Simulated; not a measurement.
**Polarisability and absorbance of two-dimensional ZnH2O2 (model structure)**

Wanted: the polarisability per area and the absorbance of a ZnH2O2 (model structure) sheet. The cell was made here by substitution or stacking, whether or not such a phase is known.

Main program and level: unnamed code; DFT, PBE, plane-wave PAW, default files, scalar-relativistic, independent-particle optical response without local fields.

### Step 1. Set-up

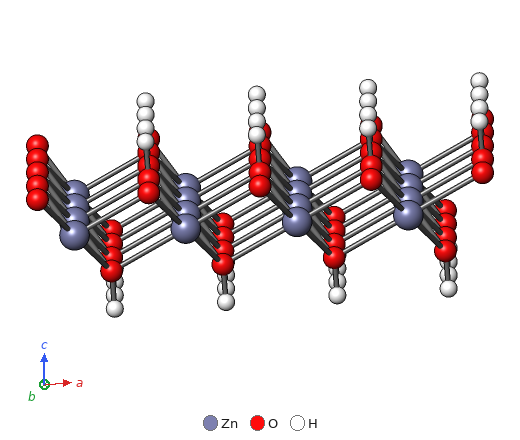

Start, viewed nearly edge on; zinc blue, oxygen red, hydrogen white. 4×4×1 cells are drawn. Some periodic images of atoms are drawn too.

The cell holds 5 atoms: 1 Zn, 2 O and 2 H. Its edges and angles: a = 2.987 Å, b = 2.987 Å, c = 31.348 Å, α = 90.0°, β = 90.0°, γ = 60.0°. All Mg replaced by Zn in a single layer of MgH2O2. Vacuum lies along c. The height across the vacuum is the one that the program set for its solve, not the one typed.

### Step 2. Relaxation

Spectra hang on bond lengths, so the cell is first brought to its minimum.

This step: DFT, PBE, plane-wave PAW, default files, scalar-relativistic, relaxation.

File input.yaml:

```yaml
crystal:
  lattice:
    - [2.98731104, 0.0, 0.0]
    - [1.49365552, 2.58708725, 0.0]
    - [0.0, 0.0, 19.9770838]
  atoms:
    - { symbol: Zn, position: [0.3333, 0.3333, 0.5] }
    - { symbol: O, position: [0.0, 0.0, 0.54964773] }
    - { symbol: O, position: [0.6666, 0.6666, 0.45035227] }
    - { symbol: H, position: [0.9717, 0.9717, 0.59446009] }
    - { symbol: H, position: [0.6949, 0.6949, 0.40553991] }
  periodic: [true, true, false]
kpoints:
  mp_grid: { grid: [10, 10, 1] }
scf:
  occupations: { method: fermi_dirac, width: 0.05 }
hamiltonian:
  xc: pbe
  pseudopotentials: { kind: paw }
output:
  forces: true
  stress: true
relax:
  f_tol: 0.02
  max_steps: 50
  cell: {}
```

On the command line:

```bash
$ dft run input.yaml --threads 4 --pin off --max-ram 8192MiB --backend cpu --events-out ev --progress --plain --runs-dir out
```

Numbers of over 12 decimals in the logs are rounded to 6 here.

The program printed:

```text
Warning: crystal.periodic: the lattice vector that does not repeat stood 0.000° off the slab's normal, 19.977 Å along it as the deck builds it. The run solves the slab on a vector along the normal, 31.348 Å long, with every atom where it was (on the deck's vector they left 16.20 Å outside them, and the widest stretch free of ions among them is 0.99 Å). A fractional position that the run reports is one of the run's ce [...]
crystal.periodic: the lattice vector that does not repeat stood 0.000° off the slab's normal, 19.977 Å along it as the deck builds it. The run solves the slab on a vector along the normal, 31.348 Å long, with every atom where it was (on the deck's vector they left 16.20 Å outside them, and the widest stretch free of ions among them is 0.99 Å). A fractional position that the run reports is one of the run's cell, which [...]
Engine: dft, x86_64-unknown-linux-gnu
Pseudopotentials: kind: paw
Pseudopotential: Zn, paw, valence charge 12, recommended cutoff 420 eV (normal), Zn.paw
Pseudopotential: O, paw, valence charge 6, recommended cutoff 420 eV (normal), O.paw
Pseudopotential: H, paw, valence charge 1, recommended cutoff 420 eV (normal), H.paw
Functional definition: PBE
  parameter kappa = 0.804
  parameter beta = 0.066725
  exchange = pbe_x(kappa = kappa, mu = beta*pi^2/3)
  correlation = pbe_c(beta = beta)
Crystal: 5 atoms, lattice volume = 242.272 Å³
Basis set: ecut = 420 eV, 4581 PW (Γ), exchange–correlation on 40×40×432 points (8 copies of the dense FFT grid, shifted against one another)
Bands: 18, of which v1, the nominal top of the filled ones, is band 13 counted from 1 (12 counted from 0)
Symmetry: 4 space group operations
Space group: C2/m (ITA 12), of the structure as read, at distance tolerance 6.2e-5 Å
k-points: 31 of 100
Non-local potential: Zn, projectors of the file, l = 0: 2, l = 1: 2, l = 2: 3, l = 3: 1
Non-local potential: O, projectors of the file, l = 0: 2, l = 1: 2, l = 2: 1
Non-local potential: H, projectors of the file, l = 0: 2, l = 1: 1
PAW form: soft (Blöchl's): semilocal exchange-correlation on the pseudo side does not see the compensation charge
PAW one-centre angular grid: Zn, 590 points (default); XC on 64 Gauss nodes
PAW one-centre angular grid: O, 110 points (default); XC on 64 Gauss nodes
PAW one-centre angular grid: H, 110 points (default); XC on 64 Gauss nodes
Initial density: superposition of atomic densities (neutral atoms: chi_scale 0, normalization atom), corrected by the library's trained network
Initial wavefunctions: pseudopotential atomic-orbital guess
Functional: x = pbe(κ = 0.804, μ = 0.219515), c = pbe(β = 0.066725)
SCF iter   1: F=—  HF=-4485.422286 eV  |F-HF|=—  |Δ(HF+E_count)|=         —  Δρ=2.25e-3  dr2=1.64e-2  ethr=1.77e-3  ⟨swp⟩=7.8  Hψ=3574  notcnv=0
preconditioner: auto → Resta (q_TF=auto, 1.881 Å⁻¹)  ε∞=1.9  [insulator: Δε(μ)=2.051 eV  Ē_g=12.769 eV  σ=0.050 eV  W_gap=1.00  n_scr=18 (ndim 8)  ℏωp=12.2 eV  f_vac=0.814  D(μ)=0.00/eV (n_scr^D=0)  ε∞_Penn≈1.9  vacuum switching on, ρ_ref=1.2e-2 e/Å³]
SCF iter   2: F=—  HF=-4485.416767 eV  |F-HF|=—  |Δ(HF+E_count)|=   5.52e-3  Δρ=8.98e-4  dr2=2.43e-3  ethr=6.30e-5  ⟨swp⟩=2.7  Hψ=1400  notcnv=0  defer=24
SCF iter   3: F=—  HF=-4485.415509 eV  |F-HF|=—  |Δ(HF+E_count)|=   1.26e-3  Δρ=5.76e-4  dr2=9.74e-4  ethr=9.36e-6  ⟨swp⟩=2.4  Hψ=1058  notcnv=0  defer=24
SCF iter   4: F=—  HF=-4485.415105 eV  |F-HF|=—  |Δ(HF+E_count)|=   4.04e-4  Δρ=1.57e-4  dr2=4.35e-5  ethr=3.75e-6  ⟨swp⟩=2.5  Hψ=1060  notcnv=0  defer=24
SCF iter   5: F=—  HF=-4485.415139 eV  |F-HF|=—  |Δ(HF+E_count)|=   3.38e-5  Δρ=6.13e-5  dr2=7.50e-6  ethr=1.67e-7  ⟨swp⟩=2.7  Hψ=1120  notcnv=0  defer=28
SCF iter   6: F=—  HF=-4485.415140 eV  |F-HF|=—  |Δ(HF+E_count)|=   1.45e-6  Δρ=1.39e-5  dr2=4.81e-7  ethr=2.88e-8  ⟨swp⟩=2.5  Hψ=1053  notcnv=0  defer=28
SCF iter   7: F=-4485.415141 eV  HF=-4485.415141 eV  |F-HF|=1.74e-8  |Δ(HF+E_count)|=   6.12e-7  Δρ=2.98e-6  dr2=1.59e-8  ethr=3.85e-10  ⟨swp⟩=6.0  Hψ=2487  notcnv=0
SCF 1 converged in 7 iterations: F = -4485.415141 eV  dr2 = 1.59e-8
  greatest PAW one-centre occupation: 0.994 electrons in one spin orbital (limit 2), on the Zn atom at site 0 (counted from 0), in its partial waves of l = 2
relax step   1: F+E_penalty+E_count = -4485.41514084 eV  Δ(F+E_penalty+E_count) = +0.000e0 eV  max|allowed force component| = 3.563e0 eV/Å  Δτ_max = 0.0000 Å  P = +14.590 N/m  Ω = 242.272 Å³  fix = [c, alpha, beta]  reactions: c +0.000 N/m; alpha +0.000, beta +0.000 N/m/rad  (7 SCF iters, dr2 threshold 1.00e-7 eV, accepted)
Crystal: 5 atoms, lattice volume = 256.033 Å³
Basis set: ecut = 420 eV, 4985 PW (Γ), exchange–correlation on 40×40×432 points (8 copies of the dense FFT grid, shifted against one another)
Initial density: handed on by an earlier stage of this run
Initial wavefunctions: those handed on with the density
iter 1 solved again at ethr=9.99e-4 eV; its pass at ethr=3.10e-3 eV (dr2=2.60e-1 eV) is discarded
SCF iter   1: F=—  HF=-4486.041738 eV  |F-HF|=—  |Δ(HF+E_count)|=         —  Δρ=1.19e-2  dr2=2.61e-1  ethr=9.99e-4  ⟨swp⟩=1.2  Hψ=3503  notcnv=0
preconditioner: auto → Resta (q_TF=auto, 1.864 Å⁻¹)  ε∞=2.0  [insulator: Δε(μ)=1.569 eV  Ē_g=11.694 eV  σ=0.050 eV  W_gap=1.00  n_scr=18 (ndim 8)  ℏωp=11.8 eV  f_vac=0.812  D(μ)=0.00/eV (n_scr^D=0)  ε∞_Penn≈2.0  vacuum switching on, ρ_ref=9.9e-3 e/Å³]
SCF iter   2: F=—  HF=-4485.988241 eV  |F-HF|=—  |Δ(HF+E_count)|=   5.35e-2  Δρ=4.92e-3  dr2=2.51e-2  ethr=9.99e-4  ⟨swp⟩=3.0  Hψ=1457  notcnv=0  defer=10
SCF iter   3: F=—  HF=-4485.983300 eV  |F-HF|=—  |Δ(HF+E_count)|=   4.94e-3  Δρ=2.11e-3  dr2=3.15e-3  ethr=9.64e-5  ⟨swp⟩=2.1  Hψ=1085  notcnv=0  defer=11
SCF iter   4: F=—  HF=-4485.984102 eV  |F-HF|=—  |Δ(HF+E_count)|=   8.01e-4  Δρ=5.26e-4  dr2=3.05e-4  ethr=1.21e-5  ⟨swp⟩=2.4  Hψ=1053  notcnv=0  defer=11
SCF iter   5: F=—  HF=-4485.984124 eV  |F-HF|=—  |Δ(HF+E_count)|=   2.22e-5  Δρ=1.19e-4  dr2=2.36e-5  ethr=1.17e-6  ⟨swp⟩=2.1  Hψ=990  notcnv=0  defer=11
SCF iter   6: F=—  HF=-4485.984130 eV  |F-HF|=—  |Δ(HF+E_count)|=   5.95e-6  Δρ=3.22e-5  dr2=2.49e-6  ethr=9.08e-8  ⟨swp⟩=2.5  Hψ=952  notcnv=0  defer=11
SCF iter   7: F=-4485.984132 eV  HF=-4485.984132 eV  |F-HF|=1.83e-7  |Δ(HF+E_count)|=   2.30e-6  Δρ=6.41e-6  dr2=6.49e-8  ethr=1.92e-9  ⟨swp⟩=5.6  Hψ=2297  notcnv=0
SCF 2 converged in 7 iterations: F = -4485.984132 eV  dr2 = 6.49e-8
[...]
SCF iter   7: F=-4486.127093 eV  HF=-4486.127093 eV  |F-HF|=3.49e-8  |Δ(HF+E_count)|=   1.02e-6  Δρ=3.18e-6  dr2=1.50e-8  ethr=1.92e-9  ⟨swp⟩=5.0  Hψ=2200  notcnv=0
SCF 3 converged in 7 iterations: F = -4486.127093 eV  dr2 = 1.50e-8
relax step   3: F+E_penalty+E_count = -4486.12709261 eV  Δ(F+E_penalty+E_count) = -1.430e-1 eV  max|allowed force component| = 1.156e-1 eV/Å  Δτ_max = 0.0487 Å  P = +1.465 N/m  Ω = 271.662 Å³  energy of the carried Pulay correction = -3.033e-2 eV  fix = [c, alpha, beta]  reactions: c +0.000 N/m; alpha +0.000, beta +0.000 N/m/rad  (7 SCF iters, dr2 threshold 5.00e-7 eV, accepted)
[... from here on, the SCF cycles and remarks between the steps are left out ...]
relax step   4: F+E_penalty+E_count = -4486.13521116 eV  Δ(F+E_penalty+E_count) = -8.119e-3 eV  max|allowed force component| = 3.500e-2 eV/Å  Δτ_max = 0.0858 Å  P = -0.144 N/m  Ω = 277.536 Å³  energy of the carried Pulay correction = -3.598e-2 eV  fix = [c, alpha, beta]  reactions: c +0.000 N/m; alpha +0.000, beta +0.000 N/m/rad  (6 SCF iters, dr2 threshold 5.00e-7 eV, accepted)
relax step   5: F+E_penalty+E_count = -4486.13710275 eV  Δ(F+E_penalty+E_count) = -1.892e-3 eV  max|allowed force component| = 2.446e-2 eV/Å  Δτ_max = 0.0036 Å  P = -0.008 N/m  Ω = 276.819 Å³  energy of the carried Pulay correction = -3.530e-2 eV  fix = [c, alpha, beta]  reactions: c +0.000 N/m; alpha +0.000, beta +0.000 N/m/rad  (5 SCF iters, dr2 threshold 3.03e-7 eV, accepted)
relax step   6: F+E_penalty+E_count = -4486.13723343 eV  Δ(F+E_penalty+E_count) = -1.307e-4 eV  max|allowed force component| = 2.359e-3 eV/Å  Δτ_max = 0.0035 Å  P = +0.001 N/m  Ω = 276.795 Å³  energy of the carried Pulay correction = -3.528e-2 eV  fix = [c, alpha, beta]  reactions: c +0.000 N/m; alpha +0.000, beta +0.000 N/m/rad  (5 SCF iters, dr2 threshold 3.74e-8 eV, accepted)
relax step   7: F+E_penalty+E_count = -4486.20999861 eV  Δ(F+E_penalty+E_count) = -7.277e-2 eV  max|allowed force component| = 1.040e-2 eV/Å  Δτ_max = 0.0000 Å  P = +1.244 N/m  Ω = 276.795 Å³  fix = [c, alpha, beta]  reactions: c +0.000 N/m; alpha +0.000, beta +0.000 N/m/rad  stress off target by 1.26e0 N/m on what of the cell is left free  SCF on the basis re-selected at this cell (its energy is not comparable with the rows above)  (8 SCF iters)
relax step   8: F+E_penalty+E_count = -4486.21348379 eV  Δ(F+E_penalty+E_count) = -3.485e-3 eV  max|allowed force component| = 3.343e-3 eV/Å  Δτ_max = 0.0110 Å  P = +0.364 N/m  Ω = 282.004 Å³  energy of the carried Pulay correction = -4.964e-3 eV  fix = [c, alpha, beta]  reactions: c +0.000 N/m; alpha +0.000, beta +0.000 N/m/rad  (6 SCF iters, dr2 threshold 5.00e-7 eV, accepted)
relax step   9: F+E_penalty+E_count = -4486.21175443 eV  Δ(F+E_penalty+E_count) = +1.729e-3 eV  max|allowed force component| = 3.974e-2 eV/Å  Δτ_max = 0.0069 Å  P = +0.015 N/m  Ω = 284.428 Å³  energy of the carried Pulay correction = -7.500e-3 eV  fix = [c, alpha, beta]  reactions: c +0.000 N/m; alpha +0.000, beta +0.000 N/m/rad  (6 SCF iters, dr2 threshold 1.77e-7 eV, accepted)
relax step  10: F+E_penalty+E_count = -4486.21182245 eV  Δ(F+E_penalty+E_count) = -6.802e-5 eV  max|allowed force component| = 1.021e-2 eV/Å  Δτ_max = 0.0033 Å  P = -0.044 N/m  Ω = 284.378 Å³  energy of the carried Pulay correction = -7.446e-3 eV  fix = [c, alpha, beta]  reactions: c -0.000 N/m; alpha -0.000, beta -0.000 N/m/rad  (5 SCF iters, dr2 threshold 9.87e-8 eV, accepted)
iter 1 solved again at ethr=2.27e-7 eV; its pass at ethr=3.10e-3 eV (dr2=5.90e-5 eV) is discarded
SCF iter   1: F=—  HF=-4486.215252 eV  |F-HF|=—  |Δ(HF+E_count)|=         —  Δρ=1.90e-4  dr2=7.52e-6  ethr=2.27e-7  ⟨swp⟩=4.4  Hψ=5251  notcnv=0
preconditioner: auto → Resta (q_TF=auto, 1.831 Å⁻¹)  ε∞=1.9  [insulator: Δε(μ)=2.351 eV  Ē_g=11.761 eV  σ=0.050 eV  W_gap=1.00  n_scr=18 (ndim 8)  ℏωp=11.2 eV  f_vac=0.814  D(μ)=0.00/eV (n_scr^D=0)  ε∞_Penn≈1.9  vacuum switching on, ρ_ref=1.0e-2 e/Å³]
SCF iter   2: F=—  HF=-4486.217941 eV  |F-HF|=—  |Δ(HF+E_count)|=   2.69e-3  Δρ=9.70e-5  dr2=3.27e-6  ethr=2.89e-8  ⟨swp⟩=2.3  Hψ=1144  notcnv=0
SCF iter   3: F=—  HF=-4486.219029 eV  |F-HF|=—  |Δ(HF+E_count)|=   1.09e-3  Δρ=4.00e-5  dr2=3.45e-7  ethr=1.26e-8  ⟨swp⟩=2.0  Hψ=1011  notcnv=0
SCF iter   4: F=—  HF=-4486.219427 eV  |F-HF|=—  |Δ(HF+E_count)|=   3.98e-4  Δρ=3.34e-6  dr2=1.13e-8  ethr=1.33e-9  ⟨swp⟩=2.8  Hψ=1239  notcnv=0  defer=1
SCF iter   5: F=—  HF=-4486.219429 eV  |F-HF|=—  |Δ(HF+E_count)|=   2.85e-6  Δρ=1.37e-6  dr2=2.41e-9  ethr=4.34e-11  ⟨swp⟩=2.8  Hψ=1101  notcnv=0  defer=1
SCF iter   6: F=—  HF=-4486.219430 eV  |F-HF|=—  |Δ(HF+E_count)|=   5.01e-7  Δρ=4.40e-7  dr2=3.37e-10  ethr=9.26e-12  ⟨swp⟩=2.1  Hψ=987  notcnv=0  defer=1
SCF iter   7: F=-4486.219430 eV  HF=-4486.219430 eV  |F-HF|=7.69e-8  |Δ(HF+E_count)|=   2.09e-7  Δρ=1.25e-7  dr2=2.37e-11  ethr=1.00e-12  ⟨swp⟩=5.6  Hψ=3291  notcnv=0
SCF 11 converged in 7 iterations: F = -4486.219430 eV  dr2 = 2.37e-11
relax step  11: F+E_penalty+E_count = -4486.21943023 eV  Δ(F+E_penalty+E_count) = -7.608e-3 eV  max|allowed force component| = 1.093e-2 eV/Å  Δτ_max = 0.0000 Å  P = -0.021 N/m  Ω = 284.378 Å³  fix = [c, alpha, beta]  reactions: c -0.000 N/m; alpha -0.000, beta -0.000 N/m/rad  stress off target by 2.39e-2 N/m on what of the cell is left free  SCF on the basis re-selected at this cell (its energy is not comparable with the rows above)  (7 SCF iters)
basis re-selected at this cell: Δ(F+E_penalty+E_count) = -7.608e-3 eV, ΔP = +0.024 N/m vs the last step (what re-selecting the basis moved, of the pressure what is left beyond the Pulay correction that the steps carried, after the strain that the cell walked since its last selection, with what the two solves' SCF thresholds leave and, on support functions, any second-order correction that the steps lacked; it is no m [...]
SCF converged after 7 iterations
Free energy (F): -4486.219430 eV
Harris-Foulkes:  -4486.219430 eV  (|F-HF|=7.69e-8)
Internal energy: -4486.219430 eV  (E = F + TS)
E sigma→0 (E₀):  -4486.219430 eV
Fermi energy:    -2.750875 eV
--- Per-component energies (eV) ---
  E_band       = -252.850101
  E_kinetic    = 508.528983
  E_local      = -47857.235966  (includes V_loc(G=0)·N_el)
  E_nonlocal   = 722.173974
  E_hartree    = 23558.371130
  E_xc         = -299.978613
  E_vxc        = -259.936527  (∫ρ·V_xc dr)
  E_paw        = -2153.242560  (= ΣΔE_a)
  E_vpaw       = -483.124222  (= ΣTr[D̂ρ^β])
  E_aug_tail   = 0.001922  (compensation charges beyond the density's cutoff)
  E_ewald      = 21035.161701
  E_smearing   = -0.000000  (= −TS)
  E_closure    = -0.000000  (closes the sum)
  Σ components = -4486.219430   (vs F -4486.219430, Δ=0.00e0)
--- Forces (eV/Å), atoms counted from 1 ---
  atom   1  Zn     0.00000000     0.00000000    -0.00000000
  atom   2  O     -0.00201521    -0.00116348    -0.01092905
  atom   3  O      0.00201521     0.00116348     0.01092905
  atom   4  H      0.00127567     0.00073651    -0.00704676
  atom   5  H     -0.00127567    -0.00073651     0.00704676
  max |Σ_I F_I| component: 1.73e-18 eV/Å
--- 2D stress c σ (N/m, compression-positive) ---
       -0.019426       0.002607       0.000000
        0.002607      -0.022436       0.000000
        0.000000       0.000000      -0.000000
  P = ½ c Tr σ = -0.0209 N/m
--- Relaxed structure (9 steps of the walk, 9 accepted, 2 SCFs on fresh bases) ---
  F+E_penalty+E_count = -4486.21943023 eV   max|allowed force component| = 1.093e-2 eV/Å   (the final SCF, on the basis selected at the relaxed cell)
  cell:  # Å, volume = 284.3783 Å³
    - [3.236635, 0.000215272, 0]
    - [1.618504, 2.802900, 0]
    - [0, 0, 31.348149]
  atoms:
    - { symbol: Zn, position: [0.333300, 0.3333, 0.318633] }
    - { symbol: O, position: [2.4840031117319123e-5, 2.4840031117318963e-5, 0.351487] }
    - { symbol: O, position: [0.666575, 0.666575, 0.285779] }
    - { symbol: H, position: [0.999666, 0.999666, 0.382341] }
    - { symbol: H, position: [0.666934, 0.666934, 0.254924] }
```

Elapsed: 14 s, on 4 threads of Intel Xeon 6975P-C (Granite Rapids), shared host; peak memory 0.7 GiB; 50 s of CPU time.

With the open boundary the program solves in a cell lengthened to 31.3 Å along the normal; volumes below are of that cell.

Step by step:

| step | energy less that of the first step (eV) | largest force component (eV/Å) | volume (Å³) |
| --- | --- | --- | --- |
| 1 | 0.0000 | 3.5632 | 242.27 |
| 2 | -0.5690 | 0.7023 | 256.03 |
| 3 | -0.7120 | 0.1156 | 271.66 |
| 4 | -0.7201 | 0.0350 | 277.54 |
| 5 | -0.7220 | 0.0245 | 276.82 |
| 6 | -0.7221 | 0.0024 | 276.80 |
| 7* | -0.7949 | 0.0104 | 276.80 |
| 8 | -0.7983 | 0.0033 | 282.00 |
| 9 | -0.7966 | 0.0397 | 284.43 |
| 10 | -0.7967 | 0.0102 | 284.38 |
| 11* | -0.8043 | 0.0109 | 284.38 |

Relaxation steps marked * repeat the geometry before them on a plane-wave basis chosen anew for their cell, so energy and pressure can jump there.

The run keeps the 4 symmetry operations that it works with, so distortions that break them were not tested.

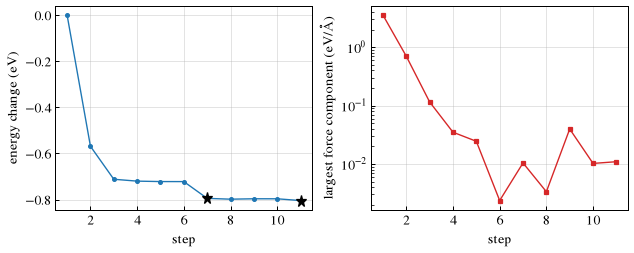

Energy and largest force along the relaxation. Stars mark steps on a basis chosen anew.

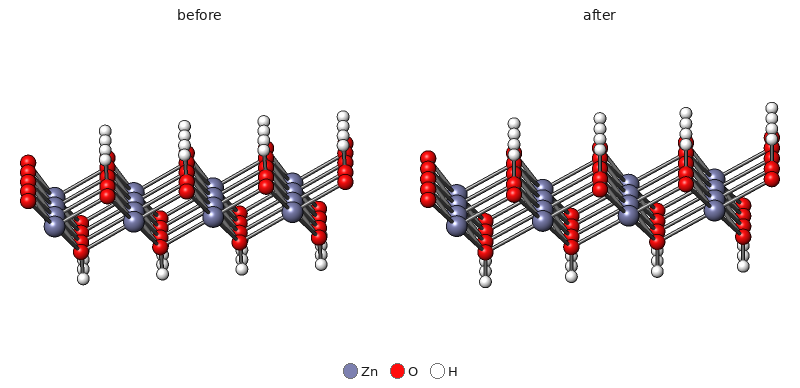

The structure before and after the relaxation, drawn at the same scale.

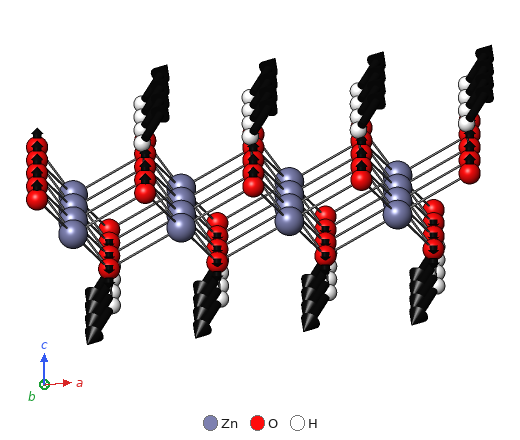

Displacements in the relaxation, exaggerated, measured against the changing cell; the longest in the cell stands for 0.19 Å. 4×4×1 cells are drawn. Some periodic images of atoms are drawn too.

| cell as run | before | after | change |
| --- | --- | --- | --- |
| a (Å) | 2.987 | 3.237 | +8.3 % |
| b (Å) | 2.987 | 3.237 | +8.3 % |

The atoms that moved most (Å, along periodic axes as changes of fractional coordinates times the final cell, across vacuum about the mean position):

| atom | dx | dy | dz | length |
| --- | --- | --- | --- | --- |
| H4 | 0.136 | 0.078 | 0.110 | 0.192 |
| H5 | -0.136 | -0.078 | -0.110 | 0.192 |
| O2 | 0.000 | 0.000 | 0.038 | 0.038 |
| O3 | 0.000 | 0.000 | -0.038 | 0.038 |

Final coordinates:

```xyz
5
Lattice="3.2366 0.0002 0.0000 1.6185 2.8029 0.0000 0.0000 0.0000 31.3481" Properties=species:S:1:pos:R:3
Zn    1.6182    0.9343    9.9885
O     0.0001    0.0001   11.0185
O     3.2363    1.8685    8.9586
H     4.8535    2.8022   11.9857
H     3.2381    1.8695    7.9914
```

The relaxation ends with a largest force component of 0.011 eV/Å.

[end of part 1 of 2]

[Logs are printed without paths, hosts, clocks, repeated set-up lines and the standing remarks that a program may print on its own settings, such as how far it seeks lower states.]

[Hosts, paths, dates, database ids (printed as entryN), source tags and the programs' standing remarks are cut or masked in the printed files.]
